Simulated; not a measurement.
# Electron bands of TlBr

TlBr in the orthorhombic space group Cmcm, with a = 4.273 Å, b = 11.880 Å and c = 4.729 Å. The bands below were taken from an LDA calculation by the program (a plane-wave cutoff of 420 eV and 8 × 8 × 6 k-points). Dots are the computed points. Zero is the top of the valence band.

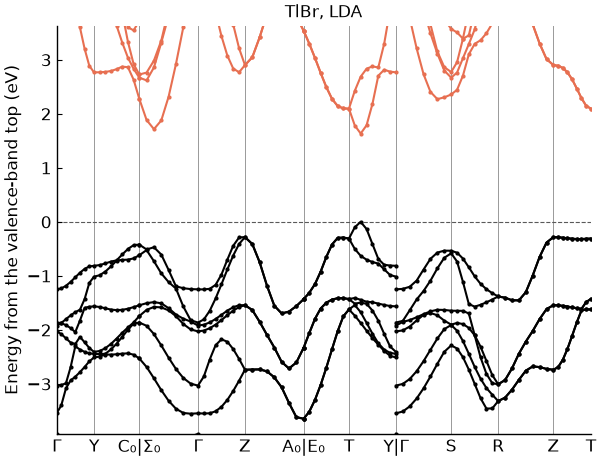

**Where on the path does the valence band peak?** Between T and Y (about 25 % of the way from T).

**Where is the bottom of the conduction band?** Between T and Y (about 25 % of the way from T).

**Is the gap on this path direct, and how large is it?** Direct, 1.63 eV.

LDA as a rule gives too small a gap, so the measured one is probably larger. No spin–orbit coupling is included, which for Tl changes the bands noticeably. This is not the usual form of TlBr, which has the space group Pm3̄m.

Wall times of the underlying runs (LDA, TlBr, 4 atoms, k-mesh 8×8×6, cutoff 420 eV), all on 2 threads of Intel Xeon 6975P-C (Granite Rapids), shared host:

| run | dense mesh | wall time |
| --- | --- | --- |
| cell relaxation | – | 19 s |
| SCF, dense-mesh levels and bands, from a saved state | 14×14×12 | 17 s |
